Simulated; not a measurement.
## O_i (6-fold void) in LiLaO2 (P2_1/c), charge 0

Wanted: the geometry of O_i (6-fold void) at charge 0 in LiLaO2 (P2_1/c), and the states that it brings. We take a cell of 64 host atoms with 1 O put in.

Main program and level: unnamed code; plane-wave PAW DFT, PBEsol; relaxation and single points of a defect supercell.

### Step 1. The starting structure

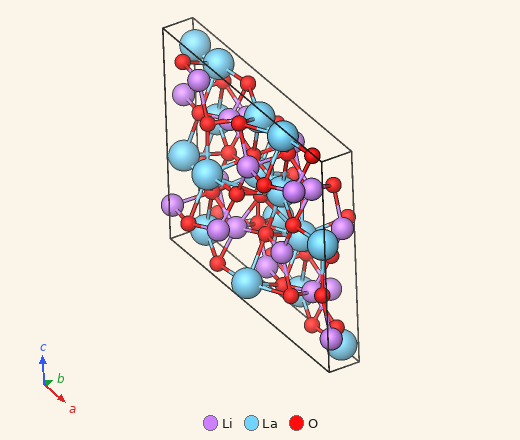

The cell as given, slightly off an axis (lithium purple, lanthanum blue, oxygen red). Bonds to atoms that aren't drawn are left out. Some periodic images of atoms are drawn too.

The cell holds 65 atoms: 16 Li, 16 La and 33 O. Cell: a = 10.981 Å, b = 9.563 Å, c = 10.981 Å, α = 111.2°, β = 111.8°, γ = 111.1°. It derives from LiLaO2 (space group P2_1/c). Nearest the centre at fractional (0.166, 0.562, 0.500): O65 at 0.00 Å, Li5 at 2.01 Å, O61 at 2.02 Å, O34 at 2.03 Å, La22 at 2.04 Å, O46 at 2.05 Å, La17 at 2.09 Å, O43 at 2.55 Å.

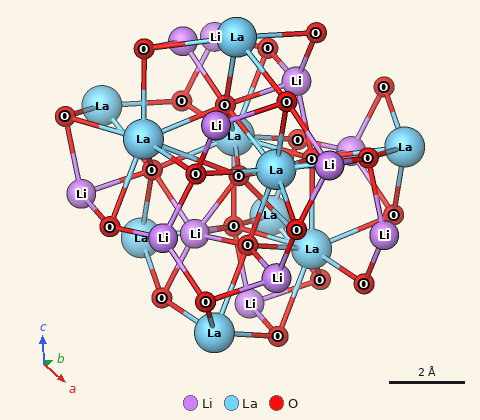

The atoms within 5 Å of the centre.

Known beforehand: the electronic dielectric constant, (4.50, 4.58, 4.51), and the static one, principal values (19.87, 20.07, 24.42), from a response run on this crystal (DFPT, PBEsol) at that run's own cell.

The cell's shortest repeat is 9.6 Å.

### Step 2. Relaxing the atoms, PBEsol

Each atom starts 0.05 Å or so off its site in a random direction. Forces are taken at one point at (¼, ¼, ¼).

The input, q0.relax/input.yaml:

```yaml
crystal:
  lattice:
    - [-7.10172383, 6.15869257, 5.67639954]
    - [4.55785073, -6.15869257, 5.72242795]
    - [7.10172383, 6.15869257, -5.67639954]
  atoms:
    - { symbol: Li, position: [0.33570452, 0.3238903, 0.34722589] }
    - { symbol: Li, position: [0.33570452, 0.8238903, 0.84722589] }
    - { symbol: Li, position: [0.83570452, 0.3238903, 0.84722589] }
    - { symbol: Li, position: [0.83570452, 0.8238903, 0.34722589] }
    - { symbol: Li, position: [0.02333559, 0.4261097, 0.26181421] }
    - { symbol: Li, position: [0.02333559, 0.9261097, 0.76181421] }
    - { symbol: Li, position: [0.52333559, 0.4261097, 0.76181421] }
    - { symbol: Li, position: [0.52333559, 0.9261097, 0.26181421] }
    - { symbol: Li, position: [0.16429548, 0.1761097, 0.65277411] }
    - { symbol: Li, position: [0.16429548, 0.6761097, 0.15277411] }
    - { symbol: Li, position: [0.66429548, 0.1761097, 0.15277411] }
    - { symbol: Li, position: [0.66429548, 0.6761097, 0.65277411] }
    - { symbol: Li, position: [0.47666441, 0.0738903, 0.73818579] }
    - { symbol: Li, position: [0.47666441, 0.5738903, 0.23818579] }
    - { symbol: Li, position: [0.97666441, 0.0738903, 0.23818579] }
    - { symbol: Li, position: [0.97666441, 0.5738903, 0.73818579] }
    - { symbol: La, position: [0.31346854, 0.49787746, 0.61403179] }
    - { symbol: La, position: [0.31346854, 0.99787746, 0.11403179] }
    - { symbol: La, position: [0.81346854, 0.49787746, 0.11403179] }
    - { symbol: La, position: [0.81346854, 0.99787746, 0.61403179] }
    - { symbol: La, position: [0.11615433, 0.25212254, 0.06559107] }
    - { symbol: La, position: [0.11615433, 0.75212254, 0.56559107] }
    - { symbol: La, position: [0.61615433, 0.25212254, 0.56559107] }
    - { symbol: La, position: [0.61615433, 0.75212254, 0.06559107] }
    - { symbol: La, position: [0.18653146, 0.00212254, 0.38596821] }
    - { symbol: La, position: [0.18653146, 0.50212254, 0.88596821] }
    - { symbol: La, position: [0.68653146, 0.00212254, 0.88596821] }
    - { symbol: La, position: [0.68653146, 0.50212254, 0.38596821] }
    - { symbol: La, position: [0.38384567, 0.24787746, 0.93440893] }
    - { symbol: La, position: [0.38384567, 0.74787746, 0.43440893] }
    - { symbol: La, position: [0.88384567, 0.24787746, 0.43440893] }
    - { symbol: La, position: [0.88384567, 0.74787746, 0.93440893] }
    - { symbol: O, position: [0.12729314, 0.05250471, 0.16469353] }
    - { symbol: O, position: [0.12729314, 0.55250471, 0.66469353] }
    - { symbol: O, position: [0.62729314, 0.05250471, 0.66469353] }
    - { symbol: O, position: [0.62729314, 0.55250471, 0.16469353] }
    - { symbol: O, position: [0.11218881, 0.19749529, 0.82478842] }
    - { symbol: O, position: [0.11218881, 0.69749529, 0.32478842] }
    - { symbol: O, position: [0.61218881, 0.19749529, 0.32478842] }
    - { symbol: O, position: [0.61218881, 0.69749529, 0.82478842] }
    - { symbol: O, position: [0.37270686, 0.44749529, 0.83530647] }
    - { symbol: O, position: [0.37270686, 0.94749529, 0.33530647] }
    - { symbol: O, position: [0.87270686, 0.44749529, 0.33530647] }
    - { symbol: O, position: [0.87270686, 0.94749529, 0.83530647] }
    - { symbol: O, position: [0.38781119, 0.30250471, 0.17521158] }
    - { symbol: O, position: [0.38781119, 0.80250471, 0.67521158] }
    - { symbol: O, position: [0.88781119, 0.30250471, 0.67521158] }
    - { symbol: O, position: [0.88781119, 0.80250471, 0.17521158] }
    - { symbol: O, position: [0.08328271, 0.18499896, 0.47130777] }
    - { symbol: O, position: [0.08328271, 0.68499896, 0.97130777] }
    - { symbol: O, position: [0.58328271, 0.18499896, 0.97130777] }
    - { symbol: O, position: [0.58328271, 0.68499896, 0.47130777] }
    - { symbol: O, position: [0.28630881, 0.06500104, 0.64828375] }
    - { symbol: O, position: [0.28630881, 0.56500104, 0.14828375] }
    - { symbol: O, position: [0.78630881, 0.06500104, 0.14828375] }
    - { symbol: O, position: [0.78630881, 0.56500104, 0.64828375] }
    - { symbol: O, position: [0.41671729, 0.31500104, 0.52869223] }
    - { symbol: O, position: [0.41671729, 0.81500104, 0.02869223] }
    - { symbol: O, position: [0.91671729, 0.31500104, 0.02869223] }
    - { symbol: O, position: [0.91671729, 0.81500104, 0.52869223] }
    - { symbol: O, position: [0.21369119, 0.43499896, 0.35171625] }
    - { symbol: O, position: [0.21369119, 0.93499896, 0.85171625] }
    - { symbol: O, position: [0.71369119, 0.43499896, 0.85171625] }
    - { symbol: O, position: [0.71369119, 0.93499896, 0.35171625] }
  supercell: [1, 1, 1]
  defects:
    - { interstitial: { symbol: O, position: [0.165651, 0.562447, 0.500362] } }
basis:
  ecutwfc: 420
  xc_grid: 2
hamiltonian:
  xc: pbesol
kpoints:
  mp_grid: { grid: [1, 1, 1], shift: [0.25, 0.25, 0.25] }
scf:
  occupations: { method: fixed }
  max_iter: 80
output:
  forces: true
  charged_corrections:
    epsilon: [4.5, 4.58, 4.51]
    static_epsilon: [[20.94, 0.0, 1.74], [0.0, 19.87, 0.0], [1.74, 0.0, 23.55]]
relax:
  f_tol: 0.02
  max_steps: 80
  random_displacement: { amplitude: 0.05, seed: 2183 }
checkpoint:
  write: "../q0.relax.run"
  compress: false
  write_wavefunctions: true
  write_every: 100000
```

Run with:

```
> dft run input.yaml --threads 4 --pin off --max-ram 7536MiB --backend cpu --events-out ev --progress --plain --runs-dir out
```

Numbers of over 12 decimals in the logs are rounded to 6 here.

What it wrote:

```text
[... repeated set-up lines and file paths are left out, and long positions are rounded to six places ...]
Engine: dft, aarch64-unknown-linux-gnu
Pseudopotentials: kind: paw
Pseudopotential: Li, paw, valence charge 3, recommended cutoff 420 eV (normal), Li.paw
Pseudopotential: La, paw, valence charge 11, recommended cutoff 420 eV (normal), La.paw
Pseudopotential: O, paw, valence charge 6, recommended cutoff 420 eV (normal), O.paw
Functional definition: PBEsol
  exchange = pbesol_x
  correlation = pbesol_c
Crystal: 65 atoms, lattice volume = 819.245 Å³
Basis set: ecut = 420 eV, 16015 PW (Γ), exchange–correlation on 150×128×150 points (8 copies of the dense FFT grid, shifted against one another)
Bands: 276, of which v1, the nominal top of the filled ones, is band 211 counted from 1 (210 counted from 0)
Symmetry: 1 space group operations
k-points: 1
Non-local potential: Li, projectors of the file, l = 0: 3, l = 1: 2, l = 2: 1
Non-local potential: La, projectors of the file, l = 0: 3, l = 1: 2, l = 2: 2, l = 3: 3
Non-local potential: O, projectors of the file, l = 0: 2, l = 1: 2, l = 2: 1
PAW form: soft (Blöchl's): semilocal exchange-correlation on the pseudo side does not see the compensation charge
PAW frozen core: La, regenerated for the run's functional, and the local potential with it (the file was generated under x = pbe(κ = 0.804, μ = 0.219515), c = pbe(β = 0.066725))
PAW frozen core: O, regenerated for the run's functional, and the local potential with it (the file was generated under x = pbe(κ = 0.804, μ = 0.219515), c = pbe(β = 0.066725))
PAW one-centre angular grid: Li, 110 points (default); XC on 64 Gauss nodes
PAW one-centre angular grid: La, 590 points (default); XC on 64 Gauss nodes
PAW one-centre angular grid: O, 110 points (default); XC on 64 Gauss nodes
Initial density: superposition of atomic densities (neutral atoms: chi_scale 0, normalization atom), corrected by the library's trained network
Initial wavefunctions: pseudopotential atomic-orbital guess
Functional: x = pbesol(κ = 0.804, μ = 0.123457), c = pbesol(β = 0.046)
SCF iter   1: F=—  HF=-120431.437185 eV  |F-HF|=—  |Δ(HF+E_count)|=         —  Δρ=2.19e-2  dr2=4.45e0  ethr=1.77e-3  ⟨swp⟩=4.0  Hψ=945  notcnv=0  defer=62
preconditioner: auto → Resta (q_TF=auto, 2.443 Å⁻¹)  ε∞=5.1  [insulator: Δε(μ)=0.422 eV  Ē_g=12.056 eV  n_scr=206 (ndim 8)  ℏωp=24.5 eV  f_vac=0.000  ε∞_Penn≈5.1]
SCF iter   2: F=—  HF=-120431.275020 eV  |F-HF|=—  |Δ(HF+E_count)|=   1.62e-1  Δρ=4.03e-2  dr2=1.37e1  ethr=1.05e-3  ⟨swp⟩=3.0  Hψ=479  notcnv=0  defer=58  recentre
SCF iter   3: F=—  HF=-120430.946310 eV  |F-HF|=—  |Δ(HF+E_count)|=   3.29e-1  Δρ=1.56e-2  dr2=2.17e0  ethr=1.05e-3  ⟨swp⟩=3.0  Hψ=473  notcnv=0  defer=61
SCF iter   4: F=—  HF=-120430.701247 eV  |F-HF|=—  |Δ(HF+E_count)|=   2.45e-1  Δρ=1.12e-2  dr2=1.05e0  ethr=5.14e-4  ⟨swp⟩=3.0  Hψ=386  notcnv=0  defer=62
SCF iter   5: F=—  HF=-120430.613166 eV  |F-HF|=—  |Δ(HF+E_count)|=   8.81e-2  Δρ=2.83e-2  dr2=5.93e0  ethr=2.48e-4  ⟨swp⟩=3.0  Hψ=372  notcnv=0  defer=63  recentre
SCF iter   6: F=—  HF=-120430.572520 eV  |F-HF|=—  |Δ(HF+E_count)|=   4.06e-2  Δρ=7.38e-3  dr2=4.06e-1  ethr=2.48e-4  ⟨swp⟩=2.0  Hψ=286  notcnv=0  defer=63
SCF iter   7: F=—  HF=-120430.555791 eV  |F-HF|=—  |Δ(HF+E_count)|=   1.67e-2  Δρ=5.96e-3  dr2=2.76e-1  ethr=9.63e-5  ⟨swp⟩=2.0  Hψ=220  notcnv=0  defer=59
SCF iter   8: F=—  HF=-120430.544698 eV  |F-HF|=—  |Δ(HF+E_count)|=   1.11e-2  Δρ=4.53e-3  dr2=1.46e-1  ethr=6.54e-5  ⟨swp⟩=2.0  Hψ=220  notcnv=0  defer=61
SCF iter   9: F=—  HF=-120430.542826 eV  |F-HF|=—  |Δ(HF+E_count)|=   1.87e-3  Δρ=1.14e-3  dr2=1.01e-2  ethr=3.45e-5  ⟨swp⟩=2.0  Hψ=220  notcnv=0  defer=59
SCF iter  10: F=—  HF=-120430.542550 eV  |F-HF|=—  |Δ(HF+E_count)|=   2.75e-4  Δρ=3.57e-4  dr2=1.13e-3  ethr=2.40e-6  ⟨swp⟩=1.0  Hψ=219  notcnv=0  defer=59
SCF iter  11: F=—  HF=-120430.542567 eV  |F-HF|=—  |Δ(HF+E_count)|=   1.68e-5  Δρ=9.01e-4  dr2=5.73e-3  ethr=2.68e-7  ⟨swp⟩=2.0  Hψ=461  notcnv=0  defer=59
SCF iter  12: F=—  HF=-120430.542488 eV  |F-HF|=—  |Δ(HF+E_count)|=   7.90e-5  Δρ=6.96e-5  dr2=2.58e-5  ethr=2.68e-7  ⟨swp⟩=1.0  Hψ=219  notcnv=0  defer=59
SCF iter  13: F=-120430.542485 eV  HF=-120430.542489 eV  |F-HF|=3.90e-6  |Δ(HF+E_count)|=   1.00e-6  Δρ=3.96e-5  dr2=8.27e-6  ethr=2.37e-9  ⟨swp⟩=4.0  Hψ=702  notcnv=0
SCF 1 converged in 13 iterations: F = -120430.542485 eV  dr2 = 8.27e-6
  greatest PAW one-centre occupation: 1.000 electrons in one spin orbital (limit 2), on the Li atom at site 4 (counted from 0), in its partial waves of l = 0
relax step   1: F+E_penalty+E_count = -120430.54248530 eV  Δ(F+E_penalty+E_count) = +0.000e0 eV  max|allowed force component| = 3.959e0 eV/Å  Δτ_max = 0.0000 Å  (13 SCF iters, dr2 threshold 1.00e-5 eV, accepted)
[... the SCF cycles and remarks between the steps are left out from here to the last step ...]
relax step   2: F+E_penalty+E_count = -120432.24919927 eV  Δ(F+E_penalty+E_count) = -1.707e0 eV  max|allowed force component| = 2.110e0 eV/Å  Δτ_max = 0.1940 Å  (8 SCF iters, dr2 threshold 1.00e-4 eV, accepted)
relax step   3: F+E_penalty+E_count = -120433.13687624 eV  Δ(F+E_penalty+E_count) = -8.877e-1 eV  max|allowed force component| = 1.698e0 eV/Å  Δτ_max = 0.1793 Å  (7 SCF iters, dr2 threshold 1.00e-4 eV, accepted)
relax step   4: F+E_penalty+E_count = -120433.65471646 eV  Δ(F+E_penalty+E_count) = -5.178e-1 eV  max|allowed force component| = 1.797e0 eV/Å  Δτ_max = 0.1647 Å  (8 SCF iters, dr2 threshold 1.00e-4 eV, accepted)
relax step   5: F+E_penalty+E_count = -120434.11456754 eV  Δ(F+E_penalty+E_count) = -4.599e-1 eV  max|allowed force component| = 1.631e0 eV/Å  Δτ_max = 0.2000 Å  (7 SCF iters, dr2 threshold 1.00e-4 eV, accepted)
relax step   6: F+E_penalty+E_count = -120434.07272812 eV  Δ(F+E_penalty+E_count) = +4.184e-2 eV  max|allowed force component| = 3.719e0 eV/Å  Δτ_max = 0.1973 Å  (6 SCF iters, dr2 threshold 1.00e-4 eV, rejected (line search))
relax step   7: F+E_penalty+E_count = -120434.29975850 eV  Δ(F+E_penalty+E_count) = -1.852e-1 eV  max|allowed force component| = 8.747e-1 eV/Å  Δτ_max = 0.0960 Å  (9 SCF iters, accepted)
relax step   8: F+E_penalty+E_count = -120434.38846270 eV  Δ(F+E_penalty+E_count) = -8.870e-2 eV  max|allowed force component| = 4.361e-1 eV/Å  Δτ_max = 0.1000 Å  (6 SCF iters, dr2 threshold 1.00e-4 eV, accepted)
relax step   9: F+E_penalty+E_count = -120434.46846172 eV  Δ(F+E_penalty+E_count) = -8.000e-2 eV  max|allowed force component| = 2.370e-1 eV/Å  Δτ_max = 0.1467 Å  (6 SCF iters, dr2 threshold 4.73e-5 eV, accepted)
relax step  10: F+E_penalty+E_count = -120434.50644024 eV  Δ(F+E_penalty+E_count) = -3.798e-2 eV  max|allowed force component| = 5.769e-1 eV/Å  Δτ_max = 0.1944 Å  (7 SCF iters, dr2 threshold 1.40e-5 eV, accepted)
relax step  11: F+E_penalty+E_count = -120434.58370779 eV  Δ(F+E_penalty+E_count) = -7.727e-2 eV  max|allowed force component| = 5.267e-1 eV/Å  Δτ_max = 0.0774 Å  (5 SCF iters, dr2 threshold 9.83e-5 eV, accepted)
relax step  12: F+E_penalty+E_count = -120434.71476431 eV  Δ(F+E_penalty+E_count) = -1.311e-1 eV  max|allowed force component| = 4.153e-1 eV/Å  Δτ_max = 0.2000 Å  (6 SCF iters, dr2 threshold 1.00e-4 eV, accepted)
relax step  13: F+E_penalty+E_count = -120434.78281470 eV  Δ(F+E_penalty+E_count) = -6.805e-2 eV  max|allowed force component| = 3.203e-1 eV/Å  Δτ_max = 0.1946 Å  (6 SCF iters, dr2 threshold 1.00e-4 eV, accepted)
relax step  14: F+E_penalty+E_count = -120434.83915859 eV  Δ(F+E_penalty+E_count) = -5.634e-2 eV  max|allowed force component| = 3.053e-1 eV/Å  Δτ_max = 0.2000 Å  (6 SCF iters, dr2 threshold 6.10e-5 eV, accepted)
relax step  15: F+E_penalty+E_count = -120434.85509919 eV  Δ(F+E_penalty+E_count) = -1.594e-2 eV  max|allowed force component| = 1.157e-1 eV/Å  Δτ_max = 0.0528 Å  (5 SCF iters, dr2 threshold 5.54e-5 eV, accepted)
relax step  16: F+E_penalty+E_count = -120434.84746270 eV  Δ(F+E_penalty+E_count) = +7.636e-3 eV  max|allowed force component| = 3.667e-1 eV/Å  Δτ_max = 0.2000 Å  (8 SCF iters, dr2 threshold 1.92e-6 eV, rejected (line search))
relax step  17: F+E_penalty+E_count = -120434.86363947 eV  Δ(F+E_penalty+E_count) = -8.540e-3 eV  max|allowed force component| = 4.605e-2 eV/Å  Δτ_max = 0.0970 Å  (8 SCF iters, accepted)
relax step  18: F+E_penalty+E_count = -120434.86840473 eV  Δ(F+E_penalty+E_count) = -4.765e-3 eV  max|allowed force component| = 4.284e-2 eV/Å  Δτ_max = 0.1000 Å  (7 SCF iters, accepted)
relax step  19: F+E_penalty+E_count = -120434.87118836 eV  Δ(F+E_penalty+E_count) = -2.784e-3 eV  max|allowed force component| = 6.349e-2 eV/Å  Δτ_max = 0.1137 Å  (8 SCF iters, accepted)
relax step  20: F+E_penalty+E_count = -120434.87350479 eV  Δ(F+E_penalty+E_count) = -2.316e-3 eV  max|allowed force component| = 6.316e-2 eV/Å  Δτ_max = 0.0656 Å  (5 SCF iters, dr2 threshold 3.49e-6 eV, accepted)
relax step  21: F+E_penalty+E_count = -120434.87518108 eV  Δ(F+E_penalty+E_count) = -1.676e-3 eV  max|allowed force component| = 3.822e-2 eV/Å  Δτ_max = 0.0169 Å  (5 SCF iters, dr2 threshold 3.95e-6 eV, accepted)
relax step  22: F+E_penalty+E_count = -120434.87589886 eV  Δ(F+E_penalty+E_count) = -7.178e-4 eV  max|allowed force component| = 2.105e-2 eV/Å  Δτ_max = 0.0087 Å  (5 SCF iters, dr2 threshold 5.35e-7 eV, accepted)
SCF iter   1: F=—  HF=-120434.876204 eV  |F-HF|=—  |Δ(HF+E_count)|=         —  Δρ=2.17e-4  dr2=2.80e-4  ethr=8.60e-7  ⟨swp⟩=4.0  Hψ=524  notcnv=0  defer=63
SCF iter   2: F=—  HF=-120434.876167 eV  |F-HF|=—  |Δ(HF+E_count)|=   3.78e-5  Δρ=1.08e-4  dr2=6.53e-5  ethr=6.64e-8  ⟨swp⟩=2.0  Hψ=382  notcnv=0  defer=57
SCF iter   3: F=—  HF=-120434.876257 eV  |F-HF|=—  |Δ(HF+E_count)|=   9.05e-5  Δρ=5.25e-5  dr2=2.30e-5  ethr=1.55e-8  ⟨swp⟩=2.0  Hψ=398  notcnv=0  defer=57
SCF iter   4: F=—  HF=-120434.876253 eV  |F-HF|=—  |Δ(HF+E_count)|=   4.45e-6  Δρ=1.08e-5  dr2=1.12e-6  ethr=5.46e-9  ⟨swp⟩=2.0  Hψ=317  notcnv=0  defer=57
SCF iter   5: F=-120434.876253 eV  HF=-120434.876253 eV  |F-HF|=3.91e-8  |Δ(HF+E_count)|=   8.74e-8  Δρ=3.77e-6  dr2=9.95e-8  ethr=2.37e-11  ⟨swp⟩=3.0  Hψ=954  notcnv=0
SCF 23 converged in 5 iterations: F = -120434.876253 eV  dr2 = 9.95e-8
relax step  23: F+E_penalty+E_count = -120434.87625260 eV  Δ(F+E_penalty+E_count) = -3.537e-4 eV  max|allowed force component| = 1.852e-2 eV/Å  Δτ_max = 0.0044 Å  (5 SCF iters, accepted)
NSCF: frozen V_eff on 1 k-points
the band table was solved once a step of the walk had ended and its energy, with any forces and stress, was formed, with the checks that follow a solve (1412 applications of the Hamiltonian). They found nothing against the state; [...]
SCF converged after 5 iterations
Free energy (F): -120434.876253 eV
Harris-Foulkes:  -120434.876253 eV  (|F-HF|=3.91e-8)
Internal energy: -120434.876253 eV  (E = F + TS)
E sigma→0 (E₀):  -120434.876253 eV
Fermi energy:    8.738866 eV
--- Per-component energies (eV) ---
  E_band       = -1231.466527
  E_kinetic    = 9250.402854
  E_local      = -16309.977481  (includes V_loc(G=0)·N_el)
  E_nonlocal   = 2634.533725
  E_hartree    = 5665.552094
  E_xc         = -4834.054362
  E_vxc        = -5722.708285  (∫ρ·V_xc dr)
  E_paw        = -90608.014199  (= ΣΔE_a)
  E_vpaw       = -2414.901305  (= ΣTr[D̂ρ^β])
  E_aug_tail   = 0.079914  (compensation charges beyond the density's cutoff)
  E_ewald      = -26237.275451
  E_core_change = 3.876652  (= ΣΔE_core)
  E_smearing   = -0.000000  (= −TS)
  E_closure    = 0.000000  (closes the sum)
  Σ components = -120434.876253   (vs F -120434.876253, Δ=0.00e0)
--- Forces (eV/Å), atoms counted from 1 ---
  atom   1  Li     0.00069609    -0.00076110     0.00037902
  atom   2  Li     0.00297013    -0.00254141    -0.00035751
  [... 2 atoms left out ...]
  atom   5  Li    -0.00114337     0.00128747    -0.00645610
  [... 11 atoms left out ...]
  atom  17  La    -0.00068870    -0.00276574    -0.00430479
  [... 4 atoms left out ...]
  atom  22  La     0.00571695     0.00004751     0.00274376
  [... 7 atoms left out ...]
  atom  30  La     0.00029084     0.00143036    -0.00328177
  [... 3 atoms left out ...]
  atom  34  O     -0.00196159    -0.00163545    -0.00107475
  [... 3 atoms left out ...]
  atom  38  O     -0.00011085     0.00022002     0.00081603
  [... 4 atoms left out ...]
  atom  43  O     -0.00019387     0.00133733    -0.00260737
  [... 2 atoms left out ...]
  atom  46  O     -0.00622608     0.00339835    -0.00446853
  [... 14 atoms left out ...]
  atom  61  O      0.00070542     0.00140520    -0.01346176
  [... 3 atoms left out ...]
  atom  65  O     -0.00278036    -0.00115289     0.01852368
  max |Σ_I F_I| component: 2.17e-4 eV/Å
--- Band table (eV) ---
  k-point 0: bands = ["-33.9108", "-33.9083", "-33.8397", "-33.8379", [... 268 left out ...] "14.1527", "14.1556", "14.1682", "14.1742"]
--- Relaxed structure (23 steps of the walk, 21 accepted, 0 SCFs on fresh bases) ---
  F+E_penalty+E_count = -120434.87625260 eV   max|allowed force component| = 1.852e-2 eV/Å
  atoms:
    - { symbol: Li, position: [0.351239, 0.315215, 0.347382] }
    - { symbol: Li, position: [0.328988, 0.815086, 0.845335] }
    [... 2 atoms left out ...]
    - { symbol: Li, position: [-0.067350, 0.328733, 0.215231] }
    [... 11 atoms left out ...]
    - { symbol: La, position: [0.311799, 0.491069, 0.621271] }
    [... 4 atoms left out ...]
    - { symbol: La, position: [0.123134, 0.753727, 0.565291] }
    [... 7 atoms left out ...]
    - { symbol: La, position: [0.388709, 0.767104, 0.441811] }
    [... 3 atoms left out ...]
    - { symbol: O, position: [0.128059, 0.554001, 0.671115] }
    [... 3 atoms left out ...]
    - { symbol: O, position: [0.118608, 0.714308, 0.329112] }
    [... 4 atoms left out ...]
    - { symbol: O, position: [0.869069, 0.454783, 0.335849] }
    [... 2 atoms left out ...]
    - { symbol: O, position: [0.381916, 0.784418, 0.669109] }
    [... 14 atoms left out ...]
    - { symbol: O, position: [0.269203, 0.454157, 0.369750] }
    [... 3 atoms left out ...]
    - { symbol: O, position: [0.112342, 0.352724, 0.337354] }
```

Wall time 3.3 min (4 threads of Arm Neoverse V2, shared host); peak memory 1.6 GiB; 12 min of CPU time.

(Continued in part 2 of 2.)

[Logs are printed without paths, hosts, clocks, repeated set-up lines and the standing remarks that a program may print on its own settings, such as how far it seeks lower states.]

[Hosts, paths, dates, database ids (printed as entryN), source tags and the programs' standing remarks are cut or masked in the printed files.]

[A defect's name tells the site on which it was built; relaxed atoms can leave that site.]

[For some hosts the program warned that the k-mesh of the response run may be too coarse for force constants and the static dielectric constant; such warnings are not shown here.]
